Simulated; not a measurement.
Geometry relaxation of Al$_{16}$CrGa$_{15}$N$_{32}$ (charge +1) (part 1 of 3)

The run: geometry relaxation of Al$_{16}$CrGa$_{15}$N$_{32}$ (defect cell, 64 atoms in the cell, total charge +1). Method and program: DFT PBE, scalar-relativistic, plane waves, PAW, spin-polarised.

The structure derives from a Materials Project entry. It belongs to a series of runs on one base structure; here: Cr on a Ga site (a), charge +1, atoms relaxed at the host's cell, started again with a moment of 4 μB.

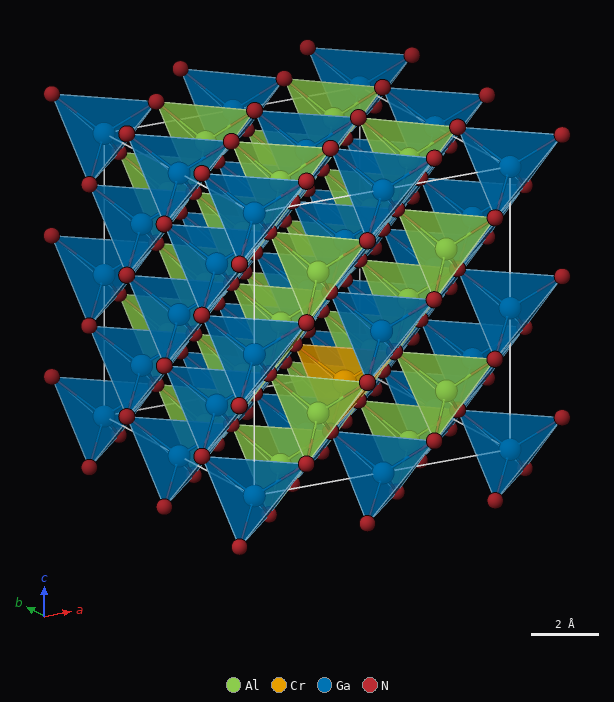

Fig. 1: The starting structure (polyhedral view of the cell of the calculation, seen at an oblique angle; polyhedra are completed across the faces of the cell). An atom can appear more than once, as a periodic image.

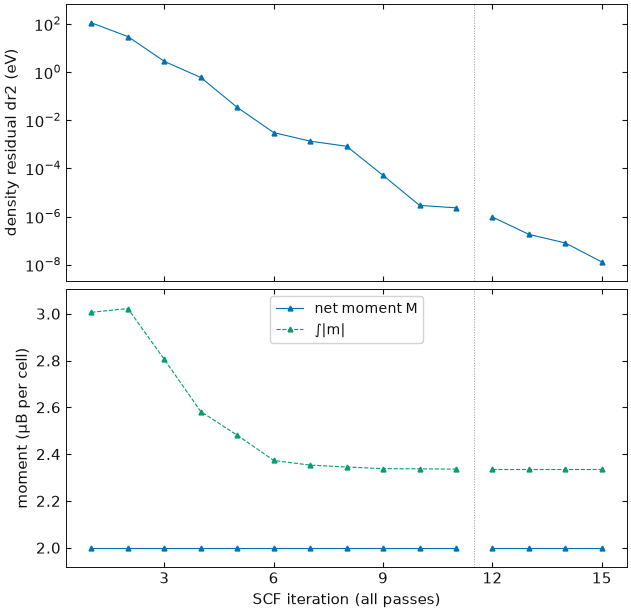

Fig. 2: Convergence of the self-consistent field: density residual dr2 and magnetic moment against the SCF iteration. The dotted lines part the SCF passes of the relaxation: geometry steps, rejected trials and re-solves on a re-selected basis. The passes take 11 and 4 iterations. The net moment stays at 2.0 μB per cell.

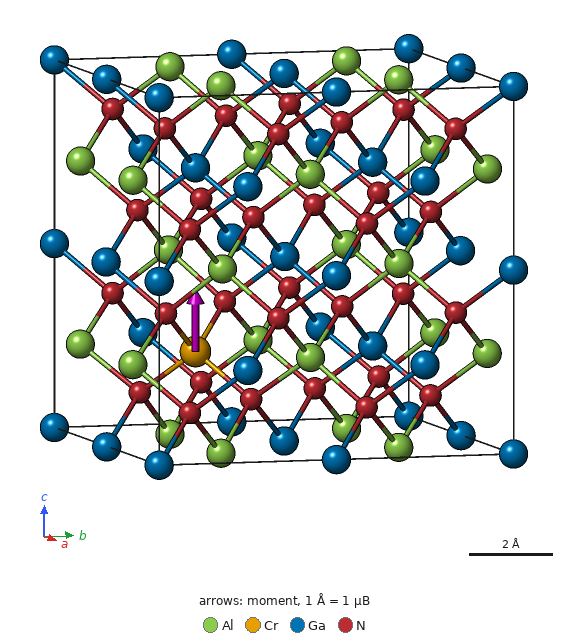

Fig. 3: Magnetic moments of the sites as pink arrows (ball-and-stick view of the cell of the calculation, seen slightly off an axis); small moments hardly show. The run is collinear, so the axis drawn is arbitrary. Site moments: Cr17 (1.56 μB). They are counted near the atoms and needn't add up to the moment of the cell. Atoms are counted from 1 in the order of the input.

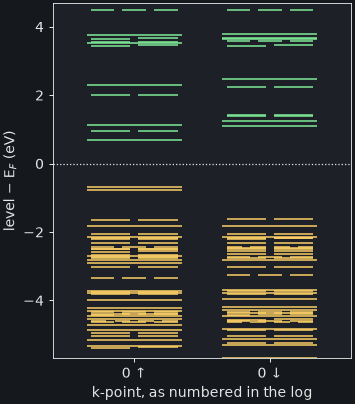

Fig. 4: Kohn–Sham levels near the Fermi level (dotted) at the few k-points that the log prints; levels within 0.02 eV of each other stand side by side. Among these points the highest filled and lowest empty levels are 1.39 eV apart, which is the gap on the mesh.

These pictures come from the run below.

Input
```yaml
crystal:
  lattice:
    - [0.0, 0.0, 8.9262815176]
    - [6.3365469518, -6.3365469518, 0.0]
    - [6.3365469518, 6.3365469518, 0.0]
  atoms:
    - { symbol: Al, position: [0.2493988944, -0.0007361883, 0.2521710376] }
    - { symbol: Al, position: [0.7506011056, -0.0007361883, 0.2478289624] }
    - { symbol: Al, position: [0.2493988944, 0.5007361883, 0.2478289624] }
    - { symbol: Al, position: [0.7506011056, 0.5007361883, 0.2521710376] }
    - { symbol: Al, position: [0.2493988944, 0.2478289624, 0.5007361883] }
    - { symbol: Al, position: [0.7506011056, 0.2521710376, 0.5007361883] }
    - { symbol: Al, position: [0.2496925321, -5.21798e-05, 0.7504135447] }
    - { symbol: Al, position: [0.7503074679, -5.21798e-05, 0.7495864553] }
    - { symbol: Al, position: [0.2496925321, 0.7495864553, 0.5000521798] }
    - { symbol: Al, position: [0.7503074679, 0.7504135447, 0.5000521798] }
    - { symbol: Al, position: [0.2496925321, 0.5000521798, 0.7495864553] }
    - { symbol: Al, position: [0.7503074679, 0.5000521798, 0.7504135447] }
    - { symbol: Al, position: [0.2493988944, 0.2521710376, -0.0007361883] }
    - { symbol: Al, position: [0.7506011056, 0.2478289624, -0.0007361883] }
    - { symbol: Al, position: [0.2496925321, 0.7504135447, -5.21798e-05] }
    - { symbol: Al, position: [0.7503074679, 0.7495864553, -5.21798e-05] }
    - { symbol: Cr, position: [0.5, 0.25, 0.25], spin: 4.0 }
    - { symbol: Ga, position: [0.0, 0.25, 0.25] }
    - { symbol: Ga, position: [0.5, 0.75, 0.25] }
    - { symbol: Ga, position: [0.0, 0.75, 0.25] }
    - { symbol: Ga, position: [0.5028425552, 0.5012529929, 0.5012529929] }
    - { symbol: Ga, position: [-9.88004e-05, 0.5001627985, 0.5001627985] }
    - { symbol: Ga, position: [0.5, 0.25, 0.75] }
    - { symbol: Ga, position: [0.0, 0.25, 0.75] }
    - { symbol: Ga, position: [0.4971574448, -0.0012529929, 0.5012529929] }
    - { symbol: Ga, position: [9.88004e-05, -0.0001627985, 0.5001627985] }
    - { symbol: Ga, position: [0.5, 0.75, 0.75] }
    - { symbol: Ga, position: [0.0, 0.75, 0.75] }
    - { symbol: Ga, position: [0.4971574448, 0.5012529929, -0.0012529929] }
    - { symbol: Ga, position: [9.88004e-05, 0.5001627985, -0.0001627985] }
    - { symbol: Ga, position: [0.5028425552, -0.0012529929, -0.0012529929] }
    - { symbol: Ga, position: [-9.88004e-05, -0.0001627985, -0.0001627985] }
    - { symbol: "N", position: [0.374891929, 0.1298591976, 0.1298591976] }
    - { symbol: "N", position: [0.8690869684, 0.1251295834, 0.1251295834] }
    - { symbol: "N", position: [0.369036617, 0.6254666569, 0.1250538958] }
    - { symbol: "N", position: [0.8684650444, 0.624016592, 0.1251509172] }
    - { symbol: "N", position: [0.374891929, 0.3701408024, 0.3701408024] }
    - { symbol: "N", position: [0.8690869684, 0.3748704166, 0.3748704166] }
    - { symbol: "N", position: [0.369036617, 0.1250538958, 0.6254666569] }
    - { symbol: "N", position: [0.8684650444, 0.1251509172, 0.624016592] }
    - { symbol: "N", position: [0.369036617, 0.8745333431, 0.3749461042] }
    - { symbol: "N", position: [0.8684650444, 0.875983408, 0.3748490828] }
    - { symbol: "N", position: [0.3694306422, 0.6242717568, 0.6242717568] }
    - { symbol: "N", position: [0.8688316391, 0.6250403261, 0.6250403261] }
    - { symbol: "N", position: [0.369036617, 0.3749461042, 0.8745333431] }
    - { symbol: "N", position: [0.8684650444, 0.3748490828, 0.875983408] }
    - { symbol: "N", position: [0.3694306422, 0.8757282432, 0.8757282432] }
    - { symbol: "N", position: [0.8688316391, 0.8749596739, 0.8749596739] }
    - { symbol: "N", position: [0.1315349556, 0.875983408, 0.1251509172] }
    - { symbol: "N", position: [0.630963383, 0.8745333431, 0.1250538958] }
    - { symbol: "N", position: [0.1309130316, 0.3748704166, 0.1251295834] }
    - { symbol: "N", position: [0.625108071, 0.3701408024, 0.1298591976] }
    - { symbol: "N", position: [0.1309130316, 0.1251295834, 0.3748704166] }
    - { symbol: "N", position: [0.625108071, 0.1298591976, 0.3701408024] }
    - { symbol: "N", position: [0.1311683609, 0.8749596739, 0.6250403261] }
    - { symbol: "N", position: [0.6305693578, 0.8757282432, 0.6242717568] }
    - { symbol: "N", position: [0.1315349556, 0.624016592, 0.3748490828] }
    - { symbol: "N", position: [0.630963383, 0.6254666569, 0.3749461042] }
    - { symbol: "N", position: [0.1315349556, 0.3748490828, 0.624016592] }
    - { symbol: "N", position: [0.630963383, 0.3749461042, 0.6254666569] }
    - { symbol: "N", position: [0.1315349556, 0.1251509172, 0.875983408] }
    - { symbol: "N", position: [0.630963383, 0.1250538958, 0.8745333431] }
    - { symbol: "N", position: [0.1311683609, 0.6250403261, 0.8749596739] }
    - { symbol: "N", position: [0.6305693578, 0.6242717568, 0.8757282432] }
  host:
    lattice:
      - [3.1682734759, 0.0, 0.0]
      - [0.0, 3.1682734759, 0.0]
      - [0.0, 0.0, 4.4631407588]
    atoms:
      - { symbol: Al, position: [0.5, 0.5, 0.5] }
      - { symbol: Ga, position: [0.0, 0.0, 0.0] }
      - { symbol: "N", position: [0.5, 0.0, 0.7382749162] }
      - { symbol: "N", position: [0.0, 0.5, 0.2617250838] }
total_charge: 1
basis:
  ecutwfc: 420
  xc_grid: 2
kpoints:
  mp_grid: { grid: [1, 1, 1], shift: [0.0, 0.0, 0.0] }
hamiltonian:
  xc: pbe
scf:
  occupations: { method: gaussian, width: 0.01 }
output:
  forces: true
  stress: false
  eigenvalues: true
  populations: true
  charged_corrections:
    defect_position: [0.5, 0.25, 0.25]
    epsilon: [[9.6244, 0.0, 0.0], [0.0, 9.6244, 0.0], [0.0, 0.0, 9.6691]]
magnetization:
  spin_polarized: true
relax:
  adjacent_minimum: "off"
  f_tol: 0.025
  max_steps: 45
```

Run as:
```bash
dft run input.yaml --threads 4 --pin off --max-ram 10240MiB --backend cpu --events-out ev --progress --plain --runs-dir out
```

Log
```
Engine: dft, x86_64-unknown-linux-gnu
Pseudopotentials: kind: paw
Pseudopotential: Al, paw, valence charge 3, recommended cutoff 420 eV (normal), Al.paw
Pseudopotential: Cr, paw, valence charge 14, recommended cutoff 420 eV (normal), Cr.paw
Pseudopotential: Ga, paw, valence charge 13, recommended cutoff 420 eV (normal), Ga.paw
Pseudopotential: N, paw, valence charge 5, recommended cutoff 420 eV (normal), N.paw
Functional definition: PBE
  parameter kappa = 0.804
  parameter beta = 0.06672455060314922
  exchange = pbe_x(kappa = kappa, mu = beta*pi^2/3)
  correlation = pbe_c(beta = beta)
Crystal: 64 atoms, lattice volume = 716.813 Å³
Basis set: ecut = 420 eV, 13965 PW (Γ), exchange–correlation on 120×120×120 points (8 copies of the dense FFT grid, shifted against one another)
Bands: 274, of which v1, the nominal top of the filled ones, is band 208 counted from 1 (207 counted from 0)
Symmetry: 8 space group operations
Space group: P-42m (ITA 111), of the structure as read, at distance tolerance 8.9e-5 Å
Magnetic group: BNS 111.251 (UNI 911), of the structure as read, at distance tolerance 8.9e-5 Å
k-points: 1
Non-local potential: Al, projectors of the file, l = 0: 2, l = 1: 2, l = 2: 1
Non-local potential: Cr, projectors of the file, l = 0: 3, l = 1: 2, l = 2: 3, l = 3: 1
Non-local potential: Ga, projectors of the file, l = 0: 2, l = 1: 2, l = 2: 3, l = 3: 1
Non-local potential: N, projectors of the file, l = 0: 2, l = 1: 2, l = 2: 1
PAW form: soft (Blöchl's): semilocal exchange-correlation on the pseudo side does not see the compensation charge
PAW one-centre angular grid: Al, 110 points (default); XC on 64 Gauss nodes
PAW one-centre angular grid: Cr, 590 points (default); XC on 64 Gauss nodes
PAW one-centre angular grid: Ga, 590 points (default); XC on 64 Gauss nodes
PAW one-centre angular grid: N, 110 points (default); XC on 64 Gauss nodes
Initial density: superposition of atomic densities (chi_scale 0.1, normalization cell, long waves kept (reshape's long-wave potential 0.06 eV rms))
Starting moments: Σ|m| = 4 μB on 1 of 64 sites
Initial wavefunctions: pseudopotential atomic-orbital guess
Functional: x = pbe(κ = 0.804, μ = 0.2195149727645171), c = pbe(β = 0.06672455060314922)
SCF iter   1: F=—  HF=-81107.740031 eV  |F-HF|=—  |Δ(HF+E_count)|=         —  Δρ=6.31e-2 (↑6.31e-2 ↓6.26e-2)  dr2=1.12e2  dr2_m=1.02e0  M=2.000 μB ∫|m|=3.006 μB  β_m=0.30  ethr=3.10e-3  ⟨swp⟩=5.5  Hψ=2060  notcnv=0  defer=27
Mixer restart at iter 1: flushing history
preconditioner: auto → Resta (q_TF=auto, 2.492 Å⁻¹)  ε∞=4.0  [insulator: Δε(μ)=1.435 eV  Ē_g=16.073 eV  σ=0.010 eV  W_gap=1.00  n_scr=178 (ndim 8)  ℏωp=28.0 eV  f_vac=0.000  D(μ)=0.00/eV (n_scr^D=0)  ε∞_Penn≈4.0]
spin=Collinear: Resta preconditioning applied to the charge; magnetization (m = ρ↑ − ρ↓) channel mixes plain (no charge-response kernel on spin).
SCF iter   2: F=—  HF=-81083.919018 eV  |F-HF|=—  |Δ(HF+E_count)|=    2.38e1  Δρ=3.44e-2 (↑3.39e-2 ↓3.44e-2)  dr2=3.02e1  dr2_m=4.57e-1  M=2.000 μB ∫|m|=3.022 μB  β_m=0.45  ethr=3.10e-3  ⟨swp⟩=2.0  Hψ=1048  notcnv=0  defer=122
SCF iter   3: F=—  HF=-81076.265493 eV  |F-HF|=—  |Δ(HF+E_count)|=    7.65e0  Δρ=1.38e-2 (↑1.38e-2 ↓1.31e-2)  dr2=2.81e0  dr2_m=1.64e-1  M=2.000 μB ∫|m|=2.805 μB  β_m=0.66  ethr=3.10e-3  ⟨swp⟩=2.5  Hψ=801  notcnv=0  defer=119
SCF iter   4: F=—  HF=-81076.128263 eV  |F-HF|=—  |Δ(HF+E_count)|=   1.37e-1  Δρ=5.39e-3 (↑4.01e-3 ↓5.39e-3)  dr2=6.01e-1  dr2_m=6.52e-3  M=2.000 μB ∫|m|=2.582 μB  β_m=0.58  ethr=6.76e-4  ⟨swp⟩=2.5  Hψ=1029  notcnv=0  defer=116
SCF iter   5: F=—  HF=-81076.097611 eV  |F-HF|=—  |Δ(HF+E_count)|=   3.07e-2  Δρ=2.44e-3 (↑2.44e-3 ↓1.53e-3)  dr2=3.44e-2  dr2_m=1.30e-2  M=2.000 μB ∫|m|=2.481 μB  β_m=0.79  ethr=1.44e-4  ⟨swp⟩=3.5  Hψ=1038  notcnv=0  defer=116
SCF iter   6: F=—  HF=-81076.131490 eV  |F-HF|=—  |Δ(HF+E_count)|=         —  Δρ=9.37e-4 (↑8.23e-4 ↓9.37e-4)  dr2=3.09e-3  dr2_m=3.95e-3  M=2.000 μB ∫|m|=2.373 μB  β_m=0.79  ethr=8.26e-6  ⟨swp⟩=2.5  Hψ=988  notcnv=0  defer=116
Mixer restart at iter 6: flushing history
SCF iter   7: F=—  HF=-81076.132314 eV  |F-HF|=—  |Δ(HF+E_count)|=   8.23e-4  Δρ=4.54e-4 (↑4.54e-4 ↓2.92e-4)  dr2=1.36e-3  dr2_m=6.32e-4  M=2.000 μB ∫|m|=2.353 μB  β_m=0.82  ethr=7.42e-7  ⟨swp⟩=2.0  Hψ=971  notcnv=0  defer=116
SCF iter   8: F=—  HF=-81076.132308 eV  |F-HF|=—  |Δ(HF+E_count)|=   5.91e-6  Δρ=2.73e-4 (↑1.56e-4 ↓2.73e-4)  dr2=8.35e-4  dr2_m=1.01e-4  M=2.000 μB ∫|m|=2.345 μB  β_m=0.73  ethr=3.27e-7  ⟨swp⟩=2.0  Hψ=979  notcnv=0  defer=116
SCF iter   9: F=—  HF=-81076.131967 eV  |F-HF|=—  |Δ(HF+E_count)|=   3.41e-4  Δρ=6.91e-5 (↑6.91e-5 ↓3.64e-5)  dr2=5.16e-5  dr2_m=8.23e-6  M=2.000 μB ∫|m|=2.338 μB  β_m=0.64  ethr=2.01e-7  ⟨swp⟩=2.0  Hψ=980  notcnv=0  defer=116
SCF iter  10: F=—  HF=-81076.131965 eV  |F-HF|=—  |Δ(HF+E_count)|=   1.87e-6  Δρ=1.93e-5 (↑1.55e-5 ↓1.93e-5)  dr2=2.92e-6  dr2_m=1.08e-6  M=2.000 μB ∫|m|=2.337 μB  β_m=0.74  ethr=1.24e-8  ⟨swp⟩=2.0  Hψ=968  notcnv=0  defer=116
SCF iter  11: F=-81076.131964 eV  HF=-81076.131967 eV  |F-HF|=2.19e-6  |Δ(HF+E_count)|=   1.23e-6  Δρ=1.19e-5 (↑1.19e-5 ↓6.28e-6)  dr2=2.31e-6  dr2_m=1.10e-7  M=2.000 μB ∫|m|=2.336 μB  ethr=7.03e-10  ⟨swp⟩=15.5  Hψ=3637  notcnv=0
SCF 1 converged in 11 iterations: F = -81076.131964 eV  dr2 = 2.31e-6
  greatest PAW one-centre occupation: 1.000 electrons in one spin orbital (limit 2), on the Cr atom at site 16 (counted from 0), in its partial waves of l = 0
relax step   1: F+E_penalty+E_count = -81076.13196440 eV  Δ(F+E_penalty+E_count) = +0.000e0 eV  max|allowed force component| = 8.639e-3 eV/Å  Δτ_max = 0.0000 Å  (11 SCF iters, dr2 threshold 1.56e-5 eV, accepted)
Initial density: handed on by an earlier stage of this run
Starting moments: Σ|m| = 4 μB on 1 of 64 sites; this step starts from the density that it was given
Initial wavefunctions: those handed on with the density
iter 1 solved again at ethr=2.30e-10 eV; its pass at ethr=3.10e-3 eV (dr2=9.58e-7 eV) is discarded
SCF iter   1: F=—  HF=-81076.131966 eV  |F-HF|=—  |Δ(HF+E_count)|=         —  Δρ=9.42e-6 (↑9.42e-6 ↓3.43e-6)  dr2=9.57e-7  dr2_m=1.13e-7  M=2.000 μB ∫|m|=2.336 μB  β_m=0.65  ethr=2.30e-10  ⟨swp⟩=1.0  Hψ=1280  notcnv=0
preconditioner: auto → Resta (q_TF=auto, 2.492 Å⁻¹)  ε∞=4.5  [insulator: Δε(μ)=1.393 eV  Ē_g=15.075 eV  σ=0.010 eV  W_gap=1.00  n_scr=178 (ndim 8)  ℏωp=28.0 eV  f_vac=0.000  D(μ)=0.00/eV (n_scr^D=0)  ε∞_Penn≈4.5]
spin=Collinear: Resta preconditioning applied to the charge; magnetization (m = ρ↑ − ρ↓) channel mixes plain (no charge-response kernel on spin).
SCF iter   2: F=—  HF=-81076.131966 eV  |F-HF|=—  |Δ(HF+E_count)|=   8.90e-8  Δρ=4.54e-6 (↑1.97e-6 ↓4.54e-6)  dr2=1.82e-7  dr2_m=3.48e-8  M=2.000 μB ∫|m|=2.336 μB  β_m=0.41  ethr=2.30e-10  ⟨swp⟩=2.0  Hψ=964  notcnv=0
iter 3 did not close the SCF: its close was put off for a magnetic moment that had not settled (scf_convergence_deferred on its scf_iter line)
SCF iter   3: F=-81076.131966 eV  HF=-81076.131966 eV  |F-HF|=4.60e-9  |Δ(HF+E_count)|=   5.71e-8  Δρ=2.67e-6 (↑2.67e-6 ↓2.24e-6)  dr2=8.02e-8  dr2_m=2.60e-8  M=2.000 μB ∫|m|=2.336 μB  β_m=0.71  ethr=2.40e-11  ⟨swp⟩=2.0  Hψ=1755  notcnv=0
SCF iter   4: F=-81076.131966 eV  HF=-81076.131966 eV  |F-HF|=1.43e-8  |Δ(HF+E_count)|=   4.59e-8  Δρ=9.65e-7 (↑9.65e-7 ↓3.53e-7)  dr2=1.30e-8  dr2_m=8.11e-10  M=2.000 μB ∫|m|=2.336 μB  ethr=1.93e-11  ⟨swp⟩=1.5  Hψ=1502  notcnv=0
SCF 2 converged in 4 iterations: F = -81076.131966 eV  dr2 = 1.30e-8
```

Timing: the PBE relaxation behind this (64 atoms in its input) took 15 s of wall time on 4 threads of Intel Xeon 6975P-C (Granite Rapids), with a peak memory of 1.4 GiB. The machine was shared, so the time is rough. The program was a development build.
